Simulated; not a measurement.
# The (100) face of CsCl-type ScCd (slab Sc2Cd3): surface electronic structure, part 2 of 3

How far below the vacuum do the levels of the (100) face of CsCl-type ScCd (slab Sc2Cd3) lie, and where along the normal do they sit? Spin–orbit coupling is left out of the bands unless a step names it.

DFT, PBEsol, plane-wave PAW, default files, scalar-relativistic.

So far, work function, upper face (eV): step 2 (relaxing the atoms) 4.13.

### Step 3. Bands by layer

This is the main run. States are solved along the surface zone's path and weighed by where they lie along the normal, since photoemission sees the top layers.

input.yaml

```yaml
crystal:
  lattice:
    - [3.52625559, 0.0, 0.0]
    - [0.0, 3.52625559, 0.0]
    - [0.0, 0.0, 21.05251118]
  atoms:
    - { symbol: Cd, position: [1.0, 1.0, 0.6646424439] }
    - { symbol: Sc, position: [0.5, 0.5, 0.5840826708] }
    - { symbol: Cd, position: [1.0, 1.0, 0.5] }
    - { symbol: Sc, position: [0.5, 0.5, 0.4159173292] }
    - { symbol: Cd, position: [1.0, 1.0, 0.3353575561] }
kpoints:
  mp_grid: { grid: [10, 10, 1] }
scf:
  occupations: { method: fermi_dirac, width: 0.05 }
  n_extra_bands: 9
hamiltonian:
  xc: pbesol
  pseudopotentials: { kind: paw }
output:
  forces: true
  write_potential: true
  volumetric_format: []
  efg: { contact_densities: true }
  dos:
    projected: true
    de: 0.05
    e_range: [-30, 12]
    method: { smearing: { sigma: 0.15, scheme: gaussian } }
  eigenstates:
    kpoints:
      - [0.5, 0.5, 0.0]
      - [0.475, 0.475, 0.0]
      - [0.45, 0.45, 0.0]
      - [0.425, 0.425, 0.0]
      - [0.4, 0.4, 0.0]
      - [0.375, 0.375, 0.0]
      # [... 40 more points ...]
      - [0.5, 0.42857143, 0.0]
      - [0.5, 0.46428571, 0.0]
    e_range: [-8.0, 4.0]
    unfold:
      supercell_matrix: [[1, 0, 0], [0, 1, 0], [0, 0, 1]]
      layers:
        axis: 3
        edges: [0.145357, 0.436938, 0.437038, 0.562962, 0.563062, 0.854643]
```

The run is started by

```bash
$ dft run input.yaml --threads 4 --pin off --max-ram 8192MiB --backend cpu --events-out ev --progress --plain --runs-dir out
```

Numbers of over 12 decimals in the logs are rounded to 6 here.

Output:

```text
[...]
Cd: output.efg is read without spin–orbit coupling, which moves field gradients at and beside such atoms by some per cent and up to a factor of two; PAW files take it under magnetization.noncollinear and magnetization.spin_orbit
[...]
Crystal: 5 atoms, lattice volume = 261.777 Å³
Basis set: ecut = 420 eV, 5099 PW (Γ), exchange–correlation on 48×48×288 points (8 copies of the dense FFT grid, shifted against one another)
Bands: 50, of which v1, the nominal top of the filled ones, is band 41 counted from 1 (40 counted from 0)
Symmetry: 16 space group operations
[...]
k-points: 21 of 100
[...]
SCF iter   1: F=—  HF=-28774.720700 eV  |F-HF|=—  |Δ(HF+E_count)|=         —  Δρ=4.03e-3  dr2=4.89e-2  ethr=1.77e-3  ⟨swp⟩=7.9  Hψ=3982  notcnv=0  defer=2
[...]
SCF iter   9: F=-28774.706467 eV  HF=-28774.706467 eV  |F-HF|=1.59e-8  |Δ(HF+E_count)|=   7.87e-8  Δρ=1.80e-6  dr2=1.30e-8  ethr=1.22e-10  ⟨swp⟩=14.9  Hψ=7111  notcnv=0
SCF 1 converged in 9 iterations: F = -28774.706467 eV  dr2 = 1.30e-8
[...]
NSCF: frozen V_eff on 48 k-points
[...]
SCF converged after 9 iterations
Free energy (F): -28774.706467 eV
[...]
Internal energy: -28774.646512 eV  (E = F + TS)
E sigma→0 (E₀):  -28774.676490 eV
Entropy (-TS):   -0.059954 eV (-11.991 meV/atom)
Fermi energy:    2.934989 eV
[...]
--- Forces (eV/Å), atoms counted from 1 ---
  atom   1  Cd     0.00000000     0.00000000    -0.01023557
  atom   2  Sc    -0.00000000     0.00000000     0.10004830
  atom   3  Cd     0.00000000     0.00000000     0.00000000
  atom   4  Sc     0.00000000     0.00000000    -0.10004830
  atom   5  Cd     0.00000000     0.00000000     0.01023557
  max |Σ_I F_I| component: 3.47e-18 eV/Å
--- PAW observables at the nuclei: V_zz in 10²¹ V/m², potentials from the cell's mean, atoms counted from 1 ---
  atom   1  Cd V_zz =    +7.050396   η = 0.0000   by run symmetry: allowed
            electrostatic potential = -7698.249900 V   contact ρ = 1034446.239903 e/Å³
  atom   2  Sc V_zz =    -0.443926   η = 0.0000   by run symmetry: allowed
            electrostatic potential = -2361.328993 V   contact ρ = 48427.794841 e/Å³
  atom   3  Cd V_zz =    -3.907334   η = 0.0000   by run symmetry: allowed
            electrostatic potential = -7698.218566 V   contact ρ = 1034436.339737 e/Å³
  atom   4  Sc V_zz =    -0.443926   η = 0.0000   by run symmetry: allowed
            electrostatic potential = -2361.328993 V   contact ρ = 48427.794841 e/Å³
  atom   5  Cd V_zz =    +7.050396   η = 0.0000   by run symmetry: allowed
            electrostatic potential = -7698.249900 V   contact ρ = 1034446.239903 e/Å³
--- Band table (eV; the first three rows and the last of 21) ---
  k-point 0: bands = [... 37 lower, -1.1935, 1.1113, 2.6630, 3.1124, 3.1151, 4.2401, 4.2401, 4.9462, ... 5 higher]
  k-point 1: bands = [... 37 lower, -1.1179, 1.2385, 2.7276, 3.0930, 3.1606, 4.0710, 4.3000, 4.6908, ... 5 higher]
  k-point 2: bands = [... 37 lower, -0.8867, 1.6056, 2.8317, 2.9313, 3.2039, 3.7367, 4.2611, 4.4407, ... 5 higher]
  k-point 20: bands = [... 37 lower, 1.7163, 1.7163, 2.7792, 2.7792, 2.9565, 2.9565, 3.8280, 4.0530, ... 5 higher]
```

Run time: 8.6 s. Hardware: 4 threads of Intel Xeon at 2.60GHz (Ice Lake), shared host; peak memory 0.9 GiB.

The column dr2 measures how far the density is from self-consistency, as an energy; F and HF (Harris–Foulkes) agree once it is small.

This step gave:

```
free energy                                    : -28774.7065 eV
energy at zero smearing                        : -28774.6765 eV
smearing term TS                               : 0.05995 eV
Fermi energy                                   : 2.935 eV
zero of energy                                 : Fermi level
share of occupied states in no projected shell : 0.0316 of the occupied states in the window
DOS at the Fermi level                         : 7.160 states/eV/cell
work function, upper face                      : 4.138 eV
work function, lower face                      : 4.138 eV
```

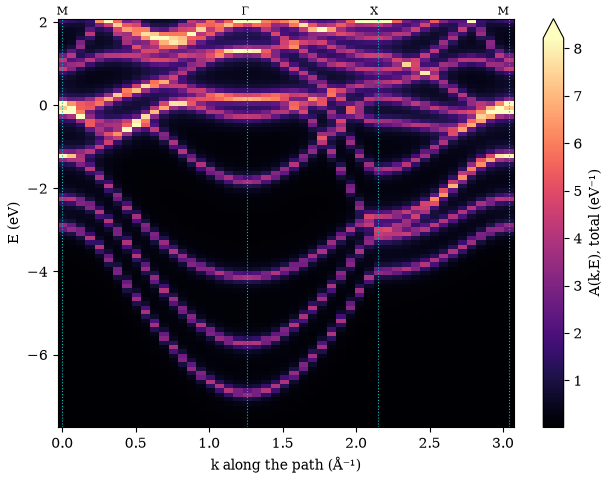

A(k,E), total over k along the path and E. Zero: Fermi level.

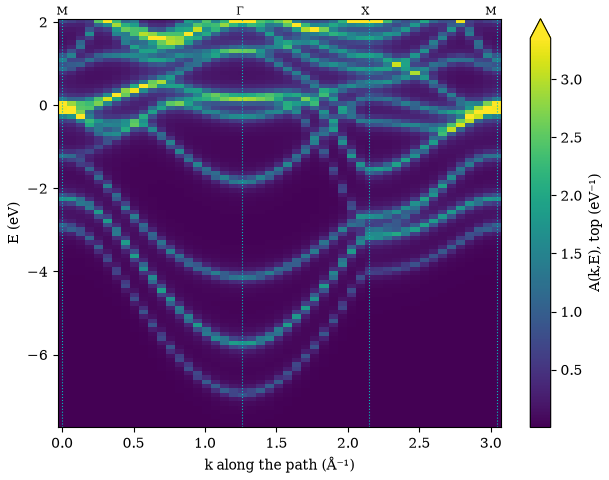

A(k,E), top over k along the path and E. Zero: Fermi level.

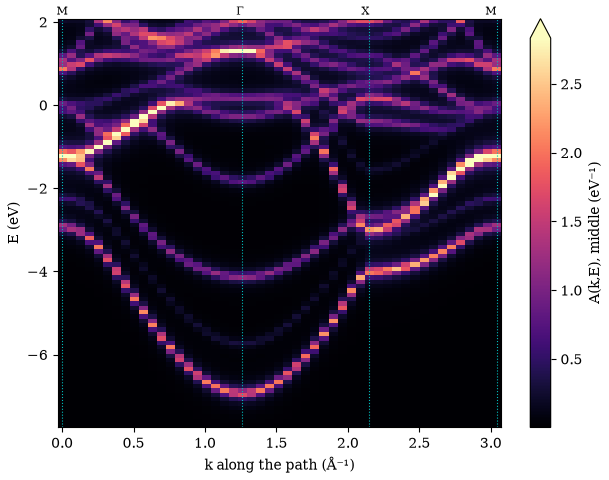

A(k,E), middle over k along the path and E. Zero: Fermi level.

Peaks of A(k,E) at the labelled points: for each region the eleven nearest the zero at most, each over 6 % of that point's highest, and the highest may be left out; weight and spread sum the levels within three half widths or 0.3 eV, so near peaks share levels. Peaks of the spectral function, the first 40 of 75 rows:

| point | weight on | E (eV) | A (1/eV) | weight near the peak | rms spread of levels (eV) |
| --- | --- | --- | --- | --- | --- |
| M | total | -2.92 | 4.04 | 1 | 0 |
| M | total | -2.24 | 4.108 | 1 | 0 |
| M | total | -1.22 | 8.085 | 2 | 0 |
| M | total | -0.16 | 9.341 | 4 | 0.089 |
| M | total | 0.02 | 9.435 | 4 | 0.089 |
| M | total | 0.9 | 4.595 | 2 | 0.113 |
| M | total | 1.12 | 4.568 | 2 | 0.113 |
| M | top | -2.92 | 1.246 | 0.307 | 0 |
| M | top | -2.24 | 1.755 | 0.432 | 0 |
| M | top | -1.22 | 1.24 | 0.298 | 0 |
| M | top | -0.16 | 4.339 | 1.837 | 0.089 |
| M | top | 0.02 | 4.242 | 1.837 | 0.089 |
| M | top | 0.9 | 1.227 | 0.604 | 0.111 |
| M | top | 1.12 | 1.582 | 0.604 | 0.111 |
| M | middle | -2.92 | 1.544 | 0.385 | 0 |
| M | middle | -2.24 | 0.595 | 0.135 | 0 |
| M | middle | -1.22 | 5.599 | 1.403 | 0 |
| M | middle | -0.14 | 0.67 | 0.324 | 0.086 |
| M | middle | 0.02 | 0.947 | 0.324 | 0.086 |
| M | middle | 0.9 | 2.139 | 0.791 | 0.109 |
| M | middle | 1.12 | 1.404 | 0.791 | 0.109 |
| Γ | total | -6.94 | 3.975 | 1 | 0 |
| Γ | total | -5.74 | 3.959 | 1 | 0 |
| Γ | total | -4.12 | 3.962 | 1 | 0 |
| Γ | total | -1.82 | 4.016 | 1 | 0 |
| Γ | total | -0.28 | 4.233 | 1 | 0 |
| Γ | total | 0.18 | 8.161 | 2 | 0.001 |
| Γ | total | 1.3 | 8.18 | 2 | 0 |
| Γ | total | 2.02 | 10.02 | 3 | 0.052 |
| Γ | top | -6.94 | 0.974 | 0.244 | 0 |
| Γ | top | -5.74 | 1.825 | 0.462 | 0 |
| Γ | top | -4.12 | 1.389 | 0.35 | 0 |
| Γ | top | -1.82 | 1.586 | 0.395 | 0 |
| Γ | top | -0.28 | 1.605 | 0.376 | 0 |
| Γ | top | 0.18 | 3.476 | 0.855 | 0.001 |
| Γ | top | 1.3 | 2.606 | 0.631 | 0 |
| Γ | top | 2.02 | 4.007 | 1.209 | 0.053 |
| Γ | middle | -6.94 | 2.024 | 0.512 | 0 |
| Γ | middle | -5.74 | 0.308 | 0.075 | 0 |
| Γ | middle | -4.12 | 1.184 | 0.299 | 0 |

The DOS has structure finer than the step of the table below, so its rows give means over 2.5 eV, whole bins alone (the curve runs from -30.0 to 1.82 eV). Peaks (eV: height): total -28.48: 38.4, -8.47: 63.3; Cd 4d -8.47: 62.6; Sc 3d 0.03: 4.75, 1.12: 5.93, 1.73: 6.93; Cd 5s -5.58: 0.630, -4.67: 0.876, -3.77: 1.59, -3.08: 1.32; Sc 4s -5.58: 0.551, -5.17: 0.480, -4.67: 0.492, -0.68: 0.655.

* holds the states left over by the projection beside any projected weight of its own, shared among the starred shells. Table of DOS by E, zero at the Fermi level; means over each step; 7 of 8 lines; values in states/eV/cell:

| E (eV) | total | Cd 4d | Sc 3d | Cd 5s | Sc 4s | Cd 5p* | Sc 4p* |
| --- | --- | --- | --- | --- | --- | --- | --- |
| -27.5 | 4.76 | 0.00252 | 0.00340 | 0.0103 | 0.00349 | 5.7e-5 | 0 |
| -25.0 | 0 | 0 | 0 | 0 | 0 | 0 | 0 |
| -22.5 | 0 | 0 | 0 | 0 | 0 | 0 | 0 |
| -20.0 | 0 | 0 | 0 | 0 | 0 | 0 | 0 |
| -17.5 | 0 | 0 | 0 | 0 | 0 | 0 | 0 |
| -15.0 | 0 | 0 | 0 | 0 | 0 | 0 | 0 |
| -12.5 | 0 | 0 | 0 | 0 | 0 | 0 | 0 |
| -10.0 | 0.515 | 0.504 | 0.00511 | 5.1e-4 | 0.00435 | 3.2e-4 | 3.8e-4 |
| -7.5 | 11.6 | 11.4 | 0.0672 | 0.0807 | 0.0902 | 0.00601 | 0.00741 |
| -5.0 | 1.07 | 0.0215 | 0.0652 | 0.638 | 0.310 | 0.0142 | 0.0167 |
| -2.5 | 1.71 | 0.0271 | 0.545 | 0.755 | 0.244 | 0.0797 | 0.0558 |
| 0.0 | 4.30 | 0.0436 | 2.97 | 0.163 | 0.243 | 0.525 | 0.350 |

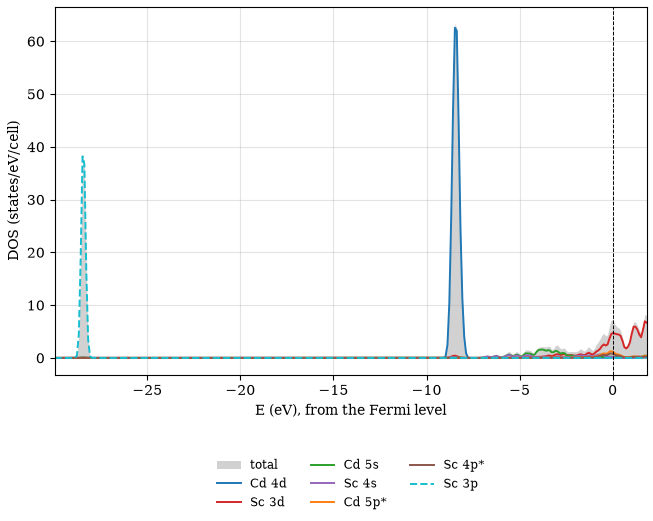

DOS, plotted against E.

This run's widths, added to any smearing of the DOS itself: Gaussian 0.6 eV, Lorentzian 0.1 eV plus 0.05 an eV of depth. Table of intensity by binding energy, zero at the Fermi level; values in % of the maximum within 13 eV:

| binding energy (eV) | 21.2 eV | 100 eV | 150 eV | 1486.7 eV | 8047.8 eV |
| --- | --- | --- | --- | --- | --- |
| 0 | 26.1 | 22.0 | 33.6 | 0.748 | 2.13 |
| 5 | 2.16 | 2.67 | 4.38 | 1.62 | 5.78 |
| 10 | 5.12 | 5.13 | 5.35 | 5.12 | 5.17 |
| 15 | - | 0.403 | 0.750 | 0.309 | 0.326 |
| 20 | - | 0.418 | 1.28 | 0.193 | 0.212 |
| 25 | - | 1.98 | 7.03 | 0.675 | 0.758 |

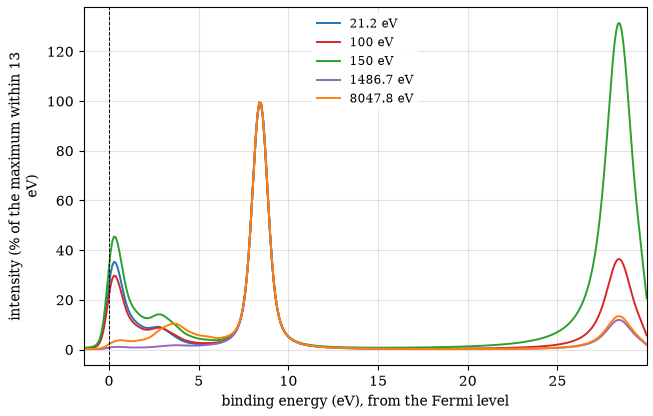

Intensity against binding energy.

Maxima picked by a test of local sharpness, so broad peaks and shoulders can be missing; peaks within 0.45 eV of a curve's cut are left out. Valence peaks, by row:

| photon energy (eV) | binding energy (eV) | height (% of the maximum within 13 eV) | main shell | its share (%) |
| --- | --- | --- | --- | --- |
| 21.2 | 8.4 | 100 | Cd 4d | 97.94 |
| 21.2 | 2.7 | 9.185 | Sc 3d | 92.49 |
| 21.2 | 0.3 | 35.43 | Sc 3d | 95.95 |
| 100 | 28.45 | 36.49 | Sc 3p | 99.74 |
| 100 | 8.4 | 100 | Cd 4d | 98.13 |
| 100 | 2.75 | 8.798 | Sc 3d | 81.33 |
| 100 | 0.3 | 29.89 | Sc 3d | 96.22 |
| 150 | 28.45 | 131.7 | Sc 3p | 99.9 |
| 150 | 8.4 | 100 | Cd 4d | 96.94 |
| 150 | 2.8 | 14.18 | Sc 3d | 75.43 |
| 150 | 0.3 | 45.71 | Sc 3d | 94.8 |
| 1487 | 28.45 | 11.95 | Sc 3p | 99.59 |
| 1487 | 8.4 | 100 | Cd 4d | 99.9 |
| 8048 | 28.45 | 13.47 | Sc 3p | 99.09 |
| 8048 | 8.4 | 100 | Cd 4d | 99.41 |
| 8048 | 3.65 | 10.44 | Cd 5s | 88.77 |

The planar mean, electrostatic potential oscillates, so the rows of the table below give means over windows of 1.75 Å about each position, cut where the curve ends. Its maxima inside the range that stand out by 2 % of the span (Å: eV): 7.9: -3.93, 9.6: -3.12, 11.4: -3.12, 13.2: -3.93. Its minima: 7.2: -5.46, 8.8: -9.69, 10.5: -5.56, 12.3: -9.69, 13.9: -5.46.

From the Fermi level. The planar mean, electrostatic potential by z; means over each step:

| z (Å) | planar mean, electrostatic potential (eV) |
| --- | --- |
| 0.88 | 4.14 |
| 2.62 | 4.14 |
| 4.38 | 4.06 |
| 6.12 | 0.189 |
| 7.88 | -5.72 |
| 9.62 | -5.35 |
| 11.38 | -5.23 |
| 13.12 | -5.85 |
| 14.88 | -0.0827 |
| 16.62 | 4.05 |
| 18.38 | 4.14 |
| 20.12 | 4.14 |

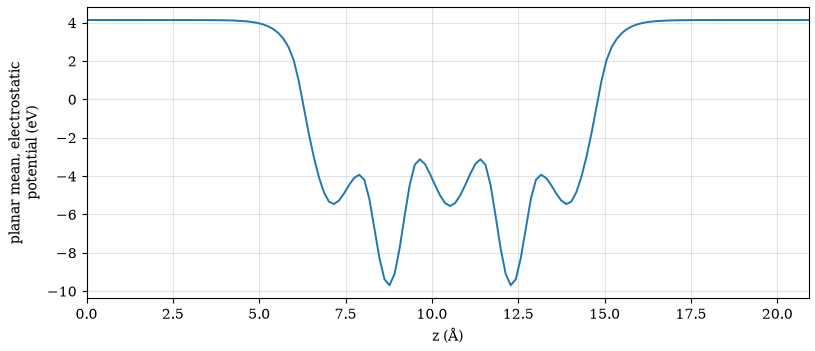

Planar mean, electrostatic potential, plotted against z.

The intensity, Sc L-alpha has structure finer than the step of the table below, so its rows give means over 2 eV, whole bins alone (the curve runs from -30.0 to 1.43 eV). Peaks (eV: height): -0.2: 99.0.

Shapes are the site's partial DOS without matrix elements, which overweights lines from ligand s bands. Table of intensity, Sc L-alpha by emission energy less the core level's binding energy, zero at the Fermi level; means over each step:

| emission energy less the core level's binding energy (eV) | intensity, Sc L-alpha (% of the unpolarised maximum) |
| --- | --- |
| -28 | 0.105 |
| -26 | 0.0300 |
| -24 | 0.0215 |
| -22 | 0.0228 |
| -20 | 0.0273 |
| -18 | 0.0348 |
| -16 | 0.0475 |
| -14 | 0.0713 |
| -12 | 0.132 |
| -10 | 0.681 |
| -8 | 2.96 |
| -6 | 1.17 |
| -4 | 9.52 |
| -2 | 26.0 |
| 0 | 46.5 |

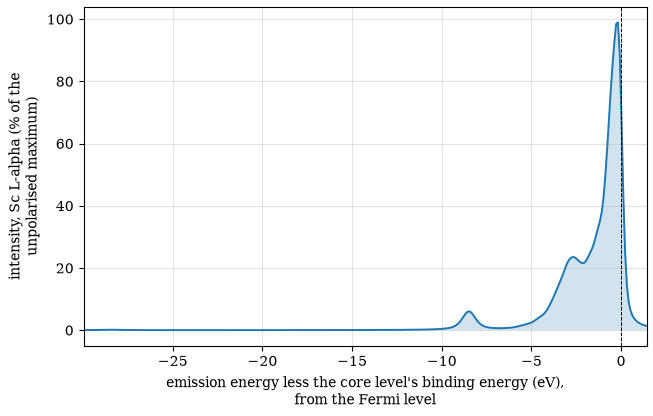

Intensity, Sc L-alpha, plotted against emission energy less the core level's binding energy.

Recipe: projected DOS times atomic cross section and asymmetry factor (unpolarised light, 90° from the beam), occupied states only, Fermi edge at 300 K, a Lorentzian width of 0.1 eV growing by 0.05 eV per eV of binding energy, and a resolution of 0.6 eV. Each atom is damped by exp[−depth/(λ cos θ)], θ = 45° from the normal, λ from the universal curve. Curves are cut 10 eV under the photon energy, above any shell that the free atom's threshold puts out of reach, or at the lower edge of the window: 11.2 eV at 21.2 eV, 30 eV at 100 eV, 30 eV at 150 eV, 30 eV at 1486.7 eV and 30 eV at 8047.8 eV. A star in tables and legends marks shells that hold the states left over by the projection (3.2 % of the filled ones), a stand-in for orbitals that the files don't project on. Matrix elements of the solid and inelastic losses aren't modelled, nor non-dipole terms, which matter above 3 keV.

How the area divides among the shells (%):

| shell | 21.2 eV | 100 eV | 150 eV | 1486.7 eV | 8047.8 eV |
| --- | --- | --- | --- | --- | --- |
| Cd 5s | 0.1 | 1.5 | 1.9 | 1.7 | 14.7 |
| Cd 4d | 66.4 | 48.4 | 25.2 | 81.5 | 67.5 |
| Sc 4s | 0.6 | 0.7 | 0.9 | 0.5 | 2.3 |
| Sc 3p | 0.0 | 29.4 | 56.0 | 15.9 | 14.8 |
| Sc 3d | 32.2 | 19.9 | 15.8 | 0.2 | 0.0 |

Regions along c: top from 11.9 to 18.0 Å, middle from 9.2 to 11.9 Å.

States with weight above 0.08 nearest the zero at M of the zone, within the window kept, -6.9 to 2.1 eV (levels that the program groups as degenerate share a row):

| E (eV) | weight, total | weight, top | weight, middle |
| --- | --- | --- | --- |
| -2.93 | 1.00 | 0.31 | 0.39 |
| -2.24 | 1.00 | 0.43 | 0.14 |
| -1.22 | 2.00 | 0.30 | 1.40 |
| -0.16 | 2.00 | 0.94 | 0.12 |
| 0.02 | 2.00 | 0.90 | 0.20 |
| 0.89 | 1.00 | 0.25 | 0.50 |
| 1.12 | 1.00 | 0.35 | 0.29 |

States with weight above 0.08 nearest the zero at Γ of the zone, within the window kept, -6.9 to 2.1 eV (levels that the program groups as degenerate share a row):

| E (eV) | weight, total | weight, top | weight, middle |
| --- | --- | --- | --- |
| -6.93 | 1.00 | 0.24 | 0.51 |
| -5.73 | 1.00 | 0.46 | 0.07 |
| -4.13 | 1.00 | 0.35 | 0.30 |
| -1.82 | 1.00 | 0.40 | 0.21 |
| -0.27 | 1.00 | 0.38 | 0.25 |
| 0.18 | 1.00 | 0.42 | 0.16 |
| 0.18 | 1.00 | 0.43 | 0.13 |
| 1.30 | 2.00 | 0.63 | 0.74 |
| 2.01 | 2.00 | 0.79 | 0.42 |
| 2.12 | 1.00 | 0.42 | 0.13 |

States with weight above 0.08 nearest the zero at X of the zone, within the window kept, -6.9 to 2.1 eV (levels that the program groups as degenerate share a row):

| E (eV) | weight, total | weight, top | weight, middle |
| --- | --- | --- | --- |
| -1.56 | 1.00 | 0.47 | 0.06 |
| -0.41 | 1.00 | 0.35 | 0.30 |
| 0.18 | 1.00 | 0.28 | 0.44 |
| 0.52 | 1.00 | 0.38 | 0.23 |
| 0.85 | 1.00 | 0.42 | 0.15 |
| 1.18 | 1.00 | 0.42 | 0.16 |
| 1.63 | 1.00 | 0.45 | 0.10 |
| 2.03 | 1.00 | 0.47 | 0.07 |
| 2.05 | 1.00 | 0.35 | 0.29 |
| 2.06 | 1.00 | 0.46 | 0.08 |

The largest force component on a free atom is 0.100 eV/Å, so the geometry isn't quite at rest for these settings. At the Fermi level the DOS is 7.16 states/eV a cell.

[end of part 2 of 3]

[Logs are printed without paths, hosts, clocks, repeated set-up lines and the standing remarks that a program may print on its own settings, such as how far it seeks lower states.]

[Hosts, paths, dates, database ids (printed as entryN), source tags and the programs' standing remarks are cut or masked in the printed files.]

[Maps of the electrostatic potential energy from the program leave out the sawtooth potential of an applied field or a dipole correction, so their vacuum need not be flat; work functions include it.]
